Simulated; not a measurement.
# Preparing Cs2S (Pnma) as a host crystal, part 3 of 3

Aim: the runs on the perfect crystal Cs2S (Pnma) that a defect calculation needs first.

Plane-wave PAW DFT, LDA; relaxation of the host's cell and atoms (the session's first sound run).

So far. Step 3 (Dielectric tensors of the host): The principal values of the electronic dielectric tensor are 4.30, 4.33 and 4.49. The principal values of the static dielectric tensor are 9.45, 9.76 and 10.42.

### 6. Defect free supercell relaxed from its symmetric sites

This cell, the one that will hold the defects, is built from the relaxed host. Its coarser k-points can move the atoms a little, so it is relaxed from the symmetric sites, as the reference for the test of stability.

This step: plane-wave PAW DFT, LDA; relaxation of the defect-free supercell from its symmetric sites.

pristine.symmetric/input.yaml

```yaml
crystal:
  lattice:
    - [8.2428209635, 5.1862888745, 0.0]
    - [-8.2428209635, 5.1862888745, 0.0]
    - [0.0, 0.0, 10.1080325868]
  atoms:
    - { symbol: Cs, position: [0.1102738732, 0.6397261268, 0.3248253601] }
    - { symbol: Cs, position: [0.6102738732, 0.1397261268, 0.3248253601] }
    - { symbol: Cs, position: [0.3897261268, 0.8602738732, 0.6751746399] }
    - { symbol: Cs, position: [0.8897261268, 0.3602738732, 0.6751746399] }
    - { symbol: Cs, position: [0.3602738732, 0.3897261268, 0.1751746399] }
    - { symbol: Cs, position: [0.8602738732, 0.8897261268, 0.1751746399] }
    - { symbol: Cs, position: [0.1397261268, 0.1102738732, 0.8248253601] }
    - { symbol: Cs, position: [0.6397261268, 0.6102738732, 0.8248253601] }
    - { symbol: Cs, position: [0.0518077219, 0.6981922781, 0.9276789093] }
    - { symbol: Cs, position: [0.5518077219, 0.1981922781, 0.9276789093] }
    - { symbol: Cs, position: [0.4481922781, 0.8018077219, 0.0723210907] }
    - { symbol: Cs, position: [0.9481922781, 0.3018077219, 0.0723210907] }
    - { symbol: Cs, position: [0.3018077219, 0.4481922781, 0.5723210907] }
    - { symbol: Cs, position: [0.8018077219, 0.9481922781, 0.5723210907] }
    - { symbol: Cs, position: [0.1981922781, 0.0518077219, 0.4276789093] }
    - { symbol: Cs, position: [0.6981922781, 0.5518077219, 0.4276789093] }
    - { symbol: S, position: [0.0039446467, 0.7460553533, 0.6123920438] }
    - { symbol: S, position: [0.5039446467, 0.2460553533, 0.6123920438] }
    - { symbol: S, position: [0.4960553533, 0.7539446467, 0.3876079562] }
    - { symbol: S, position: [0.9960553533, 0.2539446467, 0.3876079562] }
    - { symbol: S, position: [0.2539446467, 0.4960553533, 0.8876079562] }
    - { symbol: S, position: [0.7539446467, 0.9960553533, 0.8876079562] }
    - { symbol: S, position: [0.2460553533, 0.0039446467, 0.1123920438] }
    - { symbol: S, position: [0.7460553533, 0.5039446467, 0.1123920438] }
basis:
  ecutwfc: 420
  xc_grid: 2
hamiltonian:
  xc: lda
kpoints:
  mp_grid: { grid: [1, 1, 1] }
scf:
  occupations: { method: fermi_dirac, width: 0.01 }
  max_iter: 80
output:
  forces: true
relax:
  f_tol: 0.01
  max_steps: 60
  escape_saddle: false
checkpoint:
  write: "../pristine.symmetric.run"
  compress: false
  write_wavefunctions: false
  write_every: 100000
```

Launch:

```
dft run input.yaml --threads 4 --pin off --max-ram 7536MiB --backend cpu --events-out ev --progress --plain --runs-dir out
```

Numbers of over 12 decimals in the logs are rounded to 6 here.

The log of the run:

```text
[...]
Crystal: 24 atoms, lattice volume = 864.230 Å³
Basis set: ecut = 420 eV, 16951 PW (Γ), exchange–correlation on 144×144×144 points (8 copies of the dense FFT grid, shifted against one another)
Bands: 120, of which v1, the nominal top of the filled ones, is band 96 counted from 1 (95 counted from 0)
Symmetry: 16 space group operations
[...]
k-points: 1
[...]
SCF iter   1: F=—  HF=-95060.492782 eV  |F-HF|=—  |Δ(HF+E_count)|=         —  Δρ=3.97e-3  dr2=1.67e-1  ethr=1.77e-3  ⟨swp⟩=13.0  Hψ=707  notcnv=0
[...]
SCF iter   6: F=-95060.445146 eV  HF=-95060.445146 eV  |F-HF|=1.29e-8  |Δ(HF+E_count)|=   1.31e-6  Δρ=2.45e-6  dr2=8.90e-8  ethr=1.29e-9  ⟨swp⟩=2.0  Hψ=416  notcnv=0
SCF 1 converged in 6 iterations: F = -95060.445146 eV  dr2 = 8.90e-8
[...]
relax step   1: F+E_penalty+E_count = -95060.44514606 eV  Δ(F+E_penalty+E_count) = +0.000e0 eV  max|allowed force component| = 8.613e-2 eV/Å  Δτ_max = 0.0000 Å  (6 SCF iters, dr2 threshold 2.50e-6 eV, accepted)
[...]
relax step   2: F+E_penalty+E_count = -95060.48522273 eV  Δ(F+E_penalty+E_count) = -4.008e-2 eV  max|allowed force component| = 5.350e-2 eV/Å  Δτ_max = 0.0451 Å  (6 SCF iters, dr2 threshold 4.64e-7 eV, accepted)
relax step   3: F+E_penalty+E_count = -95060.50071565 eV  Δ(F+E_penalty+E_count) = -1.549e-2 eV  max|allowed force component| = 3.342e-2 eV/Å  Δτ_max = 0.0517 Å  (6 SCF iters, dr2 threshold 1.79e-7 eV, accepted)
relax step   4: F+E_penalty+E_count = -95060.50396125 eV  Δ(F+E_penalty+E_count) = -3.246e-3 eV  max|allowed force component| = 3.339e-2 eV/Å  Δτ_max = 0.0620 Å  (6 SCF iters, dr2 threshold 4.31e-7 eV, accepted)
relax step   5: F+E_penalty+E_count = -95060.50822680 eV  Δ(F+E_penalty+E_count) = -4.266e-3 eV  max|allowed force component| = 4.654e-3 eV/Å  Δτ_max = 0.0224 Å  (5 SCF iters, dr2 threshold 4.35e-7 eV, accepted)
[...]
SCF iter   2: F=-95060.508227 eV  HF=-95060.508227 eV  |F-HF|=6.98e-9  |Δ(HF+E_count)|=   2.27e-9  Δρ=2.20e-6  dr2=7.00e-8  ethr=5.21e-11  ⟨swp⟩=3.0  Hψ=345  notcnv=0
SCF 6 converged in 2 iterations: F = -95060.508227 eV  dr2 = 7.00e-8
relax step   6: F+E_penalty+E_count = -95060.50822684 eV  Δ(F+E_penalty+E_count) = -4.086e-8 eV  max|allowed force component| = 4.650e-3 eV/Å  Δτ_max = 0.0000 Å  (2 SCF iters, accepted)
SCF converged after 2 iterations
Free energy (F): -95060.508227 eV
[...]
Internal energy: -95060.508227 eV  (E = F + TS)
E sigma→0 (E₀):  -95060.508227 eV
Fermi energy:    6.867599 eV
[...]
--- Forces (eV/Å), atoms counted from 1 ---
  atom   1  Cs    -0.00220616    -0.00000000    -0.00118844
  atom   2  Cs    -0.00220616    -0.00000000    -0.00118844
  atom   3  Cs     0.00220616     0.00000000     0.00118844
  atom   4  Cs     0.00220616     0.00000000     0.00118844
  atom   5  Cs    -0.00220616    -0.00000000     0.00118844
  atom   6  Cs    -0.00220616    -0.00000000     0.00118844
  atom   7  Cs     0.00220616     0.00000000    -0.00118844
  atom   8  Cs     0.00220616     0.00000000    -0.00118844
  atom   9  Cs    -0.00180920     0.00000000    -0.00165176
  atom  10  Cs    -0.00180920     0.00000000    -0.00165176
  atom  11  Cs     0.00180920     0.00000000     0.00165176
  atom  12  Cs     0.00180920     0.00000000     0.00165176
  atom  13  Cs    -0.00180920     0.00000000     0.00165176
  atom  14  Cs    -0.00180920     0.00000000     0.00165176
  atom  15  Cs     0.00180920    -0.00000000    -0.00165176
  atom  16  Cs     0.00180920    -0.00000000    -0.00165176
  atom  17  S      0.00465045     0.00000000    -0.00107604
  atom  18  S      0.00465045     0.00000000    -0.00107604
  atom  19  S     -0.00465045     0.00000000     0.00107604
  atom  20  S     -0.00465045     0.00000000     0.00107604
  atom  21  S      0.00465045    -0.00000000     0.00107604
  atom  22  S      0.00465045    -0.00000000     0.00107604
  atom  23  S     -0.00465045    -0.00000000    -0.00107604
  atom  24  S     -0.00465045     0.00000000    -0.00107604
  max |Σ_I F_I| component: 5.20e-18 eV/Å
--- Relaxed structure (6 steps of the walk, 6 accepted, 0 SCFs on fresh bases) ---
  F+E_penalty+E_count = -95060.50822684 eV   max|allowed force component| = 4.650e-3 eV/Å
  atoms:
    - { symbol: Cs, position: [0.117440, 0.632560, 0.322215] }
    - { symbol: Cs, position: [0.617440, 0.132560, 0.322215] }
    - { symbol: Cs, position: [0.382560, 0.867440, 0.677785] }
    - { symbol: Cs, position: [0.882560, 0.367440, 0.677785] }
    - { symbol: Cs, position: [0.367440, 0.382560, 0.177785] }
    - { symbol: Cs, position: [0.867440, 0.882560, 0.177785] }
    - { symbol: Cs, position: [0.132560, 0.117440, 0.822215] }
    - { symbol: Cs, position: [0.632560, 0.617440, 0.822215] }
    - { symbol: Cs, position: [0.051699, 0.698301, 0.921882] }
    - { symbol: Cs, position: [0.551699, 0.198301, 0.921882] }
    - { symbol: Cs, position: [0.448301, 0.801699, 0.078118] }
    - { symbol: Cs, position: [0.948301, 0.301699, 0.078118] }
    - { symbol: Cs, position: [0.301699, 0.448301, 0.578118] }
    - { symbol: Cs, position: [0.801699, 0.948301, 0.578118] }
    - { symbol: Cs, position: [0.198301, 0.051699, 0.421882] }
    - { symbol: Cs, position: [0.698301, 0.551699, 0.421882] }
    - { symbol: S, position: [0.002761, 0.747239, 0.604710] }
    - { symbol: S, position: [0.502761, 0.247239, 0.604710] }
    - { symbol: S, position: [0.497239, 0.752761, 0.395290] }
    - { symbol: S, position: [0.997239, 0.252761, 0.395290] }
    - { symbol: S, position: [0.252761, 0.497239, 0.895290] }
    - { symbol: S, position: [0.752761, 0.997239, 0.895290] }
    - { symbol: S, position: [0.247239, 0.002761, 0.104710] }
    - { symbol: S, position: [0.747239, 0.502761, 0.104710] }
```

The job ended after 6.6 s (4 threads of Intel Xeon Platinum 8488C (Sapphire Rapids), shared host; peak memory 0.74 GiB).

Step by step:

```
step  energy less that of the first step (eV)  largest force component (eV/Å)
   1                                   0.0000                          0.0861
   2                                  -0.0401                          0.0535
   3                                  -0.0556                          0.0334
   4                                  -0.0588                          0.0334
   5                                  -0.0631                          0.0047
   6                                  -0.0631                          0.0046
```

The run keeps the 16 symmetry operations that it works with, so distortions that break them were not tested.

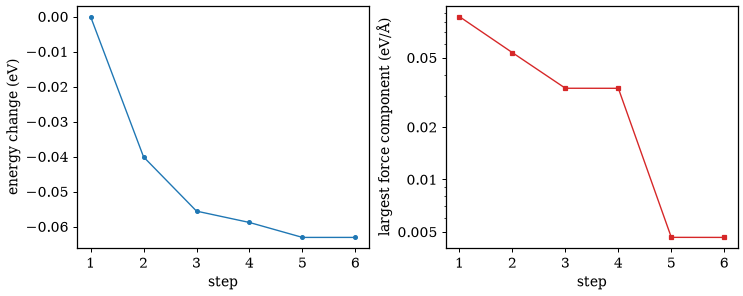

Energy and largest force along the relaxation.

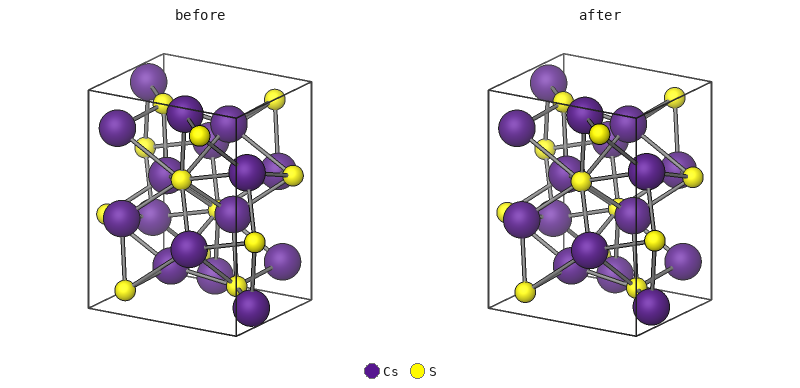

Before and after, at one scale.

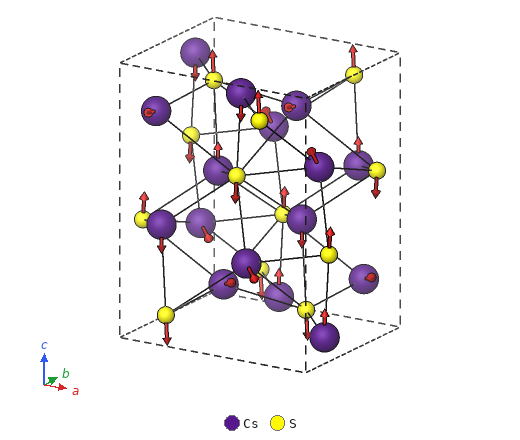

Displacements in the relaxation, exaggerated; the longest in the cell stands for 0.12 Å. Some periodic images of atoms are drawn too.

The atoms that moved most (Å):

```
atom      dx     dy      dz  length
 Cs2   0.118  0.000  -0.026   0.121
 Cs3  -0.118  0.000   0.026   0.121
 Cs7  -0.118  0.000  -0.026   0.121
 Cs8  -0.118  0.000  -0.026   0.121
 Cs6   0.118  0.000   0.026   0.121
 Cs5   0.118  0.000   0.026   0.121
 Cs4  -0.118  0.000   0.026   0.121
 Cs1   0.118  0.000  -0.026   0.121
```

Final coordinates:

```xyz
24
Lattice="8.2428 5.1863 0.0000 -8.2428 5.1863 0.0000 0.0000 0.0000 10.1080" Properties=species:S:1:pos:R:3 pbc="T T T"
Cs   -4.2460    3.8897    3.2570
Cs    3.9968    3.8897    3.2570
Cs   -3.9968    6.4829    6.8511
Cs    4.2460    6.4829    6.8511
Cs   -0.1246    3.8897    1.7971
Cs   -0.1246    9.0760    1.7971
Cs    0.1246    1.2966    8.3110
Cs    0.1246    6.4829    8.3110
Cs   -5.3298    3.8897    9.3184
Cs    2.9130    3.8897    9.3184
Cs   -2.9130    6.4829    0.7896
Cs    5.3298    6.4829    0.7896
Cs   -1.2084    3.8897    5.8436
Cs   -1.2084    9.0760    5.8436
Cs    1.2084    1.2966    4.2644
Cs    1.2084    6.4829    4.2644
S    -6.1366    3.8897    6.1124
S     2.1062    3.8897    6.1124
S    -2.1062    6.4829    3.9956
S     6.1366    6.4829    3.9956
S    -2.0152    3.8897    9.0496
S    -2.0152    9.0760    9.0496
S     2.0152    1.2966    1.0584
S     2.0152    6.4829    1.0584
```

The relaxation ends 2.6 meV an atom lower, with a largest force component of 0.0046 eV/Å.

### 7. Defect free supercell relaxed from displaced atoms

This step: plane-wave PAW DFT, LDA; relaxation of the defect-free supercell from random displacements, a test of the host's stability.

pristine.rattled/input.yaml, as its differences from pristine.symmetric/input.yaml of step 6:

```diff
@@ -44,6 +44,6 @@
   f_tol: 0.01
-  max_steps: 60
-  escape_saddle: false
+  max_steps: 120
+  random_displacement: { amplitude: 0.08, seed: 57 }
 checkpoint:
-  write: "../pristine.symmetric.run"
+  write: "../pristine.rattled.run"
   compress: false
```

The log of the run:

```text
[...]
Crystal: 24 atoms, lattice volume = 864.230 Å³
Basis set: ecut = 420 eV, 16951 PW (Γ), exchange–correlation on 144×144×144 points (8 copies of the dense FFT grid, shifted against one another)
Bands: 120, of which v1, the nominal top of the filled ones, is band 96 counted from 1 (95 counted from 0)
Symmetry: 1 space group operations
k-points: 1
[...]
SCF iter   1: F=—  HF=-95060.344354 eV  |F-HF|=—  |Δ(HF+E_count)|=         —  Δρ=4.00e-3  dr2=1.74e-1  ethr=1.77e-3  ⟨swp⟩=14.0  Hψ=752  notcnv=0
[...]
SCF iter   6: F=-95060.295519 eV  HF=-95060.295519 eV  |F-HF|=5.33e-7  |Δ(HF+E_count)|=   8.31e-8  Δρ=8.94e-6  dr2=1.20e-6  ethr=1.30e-9  ⟨swp⟩=5.0  Hψ=397  notcnv=0
SCF 1 converged in 6 iterations: F = -95060.295519 eV  dr2 = 1.20e-6
[...]
relax step   1: F+E_penalty+E_count = -95060.29551884 eV  Δ(F+E_penalty+E_count) = +0.000e0 eV  max|allowed force component| = 3.049e-1 eV/Å  Δτ_max = 0.0000 Å  (6 SCF iters, dr2 threshold 2.50e-6 eV, accepted)
[...]
relax step   2: F+E_penalty+E_count = -95060.47317924 eV  Δ(F+E_penalty+E_count) = -1.777e-1 eV  max|allowed force component| = 8.926e-2 eV/Å  Δτ_max = 0.1176 Å  (6 SCF iters, dr2 threshold 5.81e-6 eV, accepted)
relax step   3: F+E_penalty+E_count = -95060.50613546 eV  Δ(F+E_penalty+E_count) = -3.296e-2 eV  max|allowed force component| = 1.797e-2 eV/Å  Δτ_max = 0.0786 Å  (6 SCF iters, dr2 threshold 4.98e-7 eV, accepted)
SCF iter   1: F=—  HF=-95060.508842 eV  |F-HF|=—  |Δ(HF+E_count)|=         —  Δρ=4.39e-4  dr2=2.50e-3  ethr=1.23e-5  ⟨swp⟩=5.0  Hψ=325  notcnv=0  defer=19
[...]
SCF iter   6: F=-95060.508220 eV  HF=-95060.508220 eV  |F-HF|=1.46e-10  |Δ(HF+E_count)|=   1.55e-8  Δρ=6.46e-7  dr2=5.43e-9  ethr=5.21e-11  ⟨swp⟩=4.0  Hψ=393  notcnv=0
SCF 4 converged in 6 iterations: F = -95060.508220 eV  dr2 = 5.43e-9
relax step   4: F+E_penalty+E_count = -95060.50821974 eV  Δ(F+E_penalty+E_count) = -2.084e-3 eV  max|allowed force component| = 2.905e-3 eV/Å  Δτ_max = 0.0190 Å  (6 SCF iters, accepted)
SCF converged after 6 iterations
Free energy (F): -95060.508220 eV
[...]
Internal energy: -95060.508220 eV  (E = F + TS)
E sigma→0 (E₀):  -95060.508220 eV
Fermi energy:    6.867903 eV
[...]
--- Forces (eV/Å), atoms counted from 1 ---
  atom   1  Cs     0.00075288     0.00014969    -0.00110682
  atom   2  Cs     0.00129852     0.00013350    -0.00050118
  atom   3  Cs    -0.00109086    -0.00031927     0.00122430
  atom   4  Cs    -0.00158016    -0.00022168     0.00086375
  atom   5  Cs     0.00144287     0.00032750     0.00073207
  atom   6  Cs     0.00167797    -0.00056579     0.00061308
  atom   7  Cs    -0.00131466     0.00034474    -0.00095907
  atom   8  Cs    -0.00125842     0.00093272    -0.00121267
  atom   9  Cs     0.00074809    -0.00011308    -0.00095350
  atom  10  Cs     0.00034256    -0.00017228    -0.00140000
  atom  11  Cs    -0.00052178     0.00024353     0.00073241
  atom  12  Cs     0.00005387     0.00029753     0.00096438
  atom  13  Cs     0.00093172    -0.00047448     0.00149972
  atom  14  Cs    -0.00023250     0.00021746     0.00056817
  atom  15  Cs    -0.00078776     0.00042764    -0.00091801
  atom  16  Cs     0.00003995    -0.00047376     0.00005194
  atom  17  S      0.00171999    -0.00009907    -0.00169072
  atom  18  S      0.00290530    -0.00041012    -0.00213701
  atom  19  S     -0.00170165     0.00012936     0.00074881
  atom  20  S     -0.00281355     0.00017089     0.00188544
  atom  21  S      0.00192260    -0.00052853     0.00175209
  atom  22  S      0.00204256    -0.00000821     0.00182317
  atom  23  S     -0.00254713     0.00022897    -0.00119341
  atom  24  S     -0.00203100    -0.00021741    -0.00138863
  max |Σ_I F_I| component: 1.68e-6 eV/Å
--- Relaxed structure (4 steps of the walk, 4 accepted, 0 SCFs on fresh bases) ---
  F+E_penalty+E_count = -95060.50821974 eV   max|allowed force component| = 2.905e-3 eV/Å
  atoms:
    - { symbol: Cs, position: [0.118278, 0.632553, 0.324228] }
    - { symbol: Cs, position: [0.618520, 0.133308, 0.324837] }
    - { symbol: Cs, position: [0.384306, 0.867895, 0.680716] }
    - { symbol: Cs, position: [0.883787, 0.366868, 0.679824] }
    - { symbol: Cs, position: [0.367693, 0.382308, 0.180465] }
    - { symbol: Cs, position: [0.869081, 0.883650, 0.180109] }
    - { symbol: Cs, position: [0.134468, 0.117663, 0.824459] }
    - { symbol: Cs, position: [0.633418, 0.616900, 0.824619] }
    - { symbol: Cs, position: [0.052559, 0.698390, 0.924235] }
    - { symbol: Cs, position: [0.553156, 0.198626, 0.924574] }
    - { symbol: Cs, position: [0.449995, 0.801632, 0.080600] }
    - { symbol: Cs, position: [0.949036, 0.301949, 0.080205] }
    - { symbol: Cs, position: [0.302334, 0.448987, 0.580366] }
    - { symbol: Cs, position: [0.803384, 0.947977, 0.580454] }
    - { symbol: Cs, position: [0.200053, 0.051215, 0.424484] }
    - { symbol: Cs, position: [0.699102, 0.552426, 0.424265] }
    - { symbol: S, position: [0.004284, 0.746654, 0.606892] }
    - { symbol: S, position: [0.503820, 0.248091, 0.607593] }
    - { symbol: S, position: [0.498122, 0.753691, 0.398116] }
    - { symbol: S, position: [0.998651, 0.252206, 0.397012] }
    - { symbol: S, position: [0.253799, 0.497250, 0.897859] }
    - { symbol: S, position: [0.754189, 0.997387, 0.897261] }
    - { symbol: S, position: [0.248700, 0.002732, 0.107026] }
    - { symbol: S, position: [0.748081, 0.503209, 0.107431] }
```

It took 4.8 s on 4 threads; peak memory 0.74 GiB; 16 s of CPU time.

The steps of the relaxation:

```
step  energy less that of the first step (eV)  largest force component (eV/Å)
   1                                   0.0000                          0.3049
   2                                  -0.1777                          0.0893
   3                                  -0.2106                          0.0180
   4                                  -0.2127                          0.0029
```

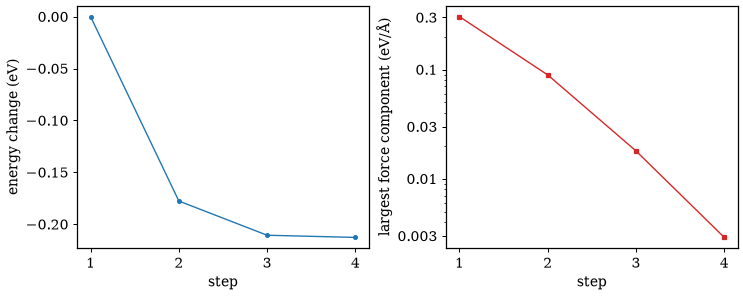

Energy and largest force along the relaxation.

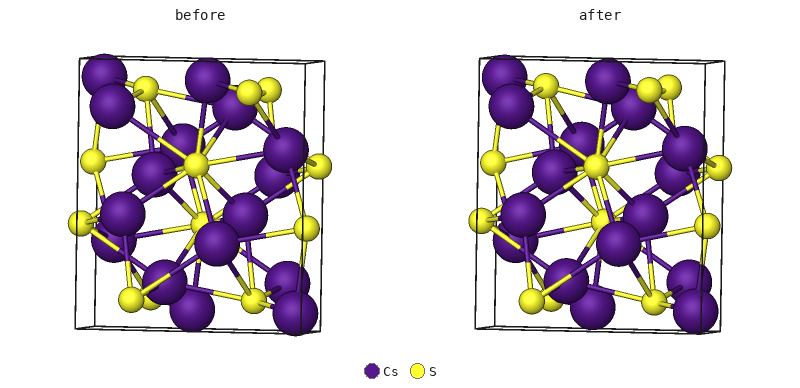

Before and after, at one scale.

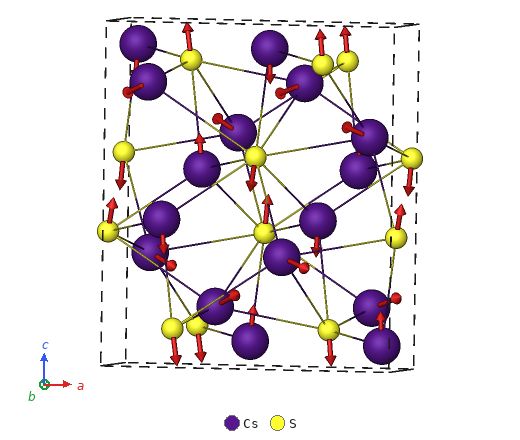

Displacements in the relaxation from the typed sites, exaggerated, the mean shift taken out; the longest in the cell stands for 0.12 Å. Some periodic images of atoms are drawn too.

The atoms that moved most (Å, from the sites as typed, ahead of the random displacement, the mean shift of all atoms taken out):

```
atom      dx      dy      dz  length
 Cs3  -0.116   0.004   0.032   0.121
 Cs1   0.116  -0.003  -0.030   0.120
 Cs8  -0.115  -0.005  -0.026   0.118
 Cs5   0.114  -0.007   0.029   0.118
 Cs6   0.114   0.007   0.026   0.117
 Cs7  -0.113   0.004  -0.028   0.116
 Cs2   0.112   0.002  -0.024   0.115
 Cs4  -0.112  -0.004   0.023   0.114
```

The relaxed structure:

```xyz
24
Lattice="8.2428 5.1863 0.0000 -8.2428 5.1863 0.0000 0.0000 0.0000 10.1080" Properties=species:S:1:pos:R:3 pbc="T T T"
Cs   -4.2391    3.8940    3.2773
Cs    3.9995    3.8992    3.2835
Cs   -3.9861    6.4943    6.8807
Cs    4.2609    6.4863    6.8717
Cs   -0.1205    3.8897    1.8241
Cs   -0.1201    9.0902    1.8205
Cs    0.1385    1.3076    8.3337
Cs    0.1362    6.4845    8.3353
Cs   -5.3235    3.8946    9.3422
Cs    2.9223    3.8990    9.3456
Cs   -2.8985    6.4913    0.8147
Cs    5.3338    6.4880    0.8107
Cs   -1.2088    3.8966    5.8664
Cs   -1.1919    9.0831    5.8672
Cs    1.2268    1.3031    4.2907
Cs    1.2090    6.4908    4.2885
S    -6.1192    3.8946    6.1345
S     2.1079    3.8996    6.1416
S    -2.1066    6.4923    4.0242
S     6.1528    6.4873    4.0130
S    -2.0067    3.8952    9.0756
S    -2.0046    9.0842    9.0695
S     2.0275    1.3040    1.0818
S     2.0184    6.4895    1.0859
```

The relaxation ends 8.9 meV an atom lower than the displaced start, with a largest force component of 0.0029 eV/Å.

### 8. What came out

```json
{"primitive cell vectors, lengths": "8.243, 5.186, 10.108 Å", "electronic dielectric constant": "principal values (4.30, 4.33, 4.49)", "static dielectric constant": "principal values (9.45, 9.76, 10.42)", "gap on the k-mesh of the response run (PBEsol)": "2.45 eV", "supercell relaxed in its symmetry less the displaced and relaxed one": "0.000 eV", "energy an atom at the zone centre alone less that on the dense mesh": "0.035 eV"}
```

Step 6: From the first step to the last the energy fell by 0.063 eV, and the largest move was 0.12 Å (Cs2 and 7 other atoms alike). Step 7: The energy fell by 0.213 eV from the randomly displaced start; against the sites as typed, Cs3 ends farthest off, by 0.12 Å, once the mean shift is taken out. The displaced cell ends within 0.01 eV of the symmetric one relaxed in its symmetry, so no lower structure shows in this supercell. The k-mesh can miss the band edges, so this gap is an upper bound at this level. All at zero temperature.

[Logs are printed without paths, hosts, clocks, repeated set-up lines and the standing remarks that a program may print on its own settings, such as how far it seeks lower states.]

[Hosts, paths, dates, database ids (printed as entryN), source tags and the programs' standing remarks are cut or masked in the printed files.]

[Runs of the host that timed out are not shown.]

[For some hosts the program warned that the k-mesh of the response run may be too coarse for force constants and the static dielectric constant; such warnings are not always shown.]

[The program warned that the k-mesh of a response run behind this text may be too coarse: force constants, and the static dielectric constant and all else formed from them, are not shown converged.]
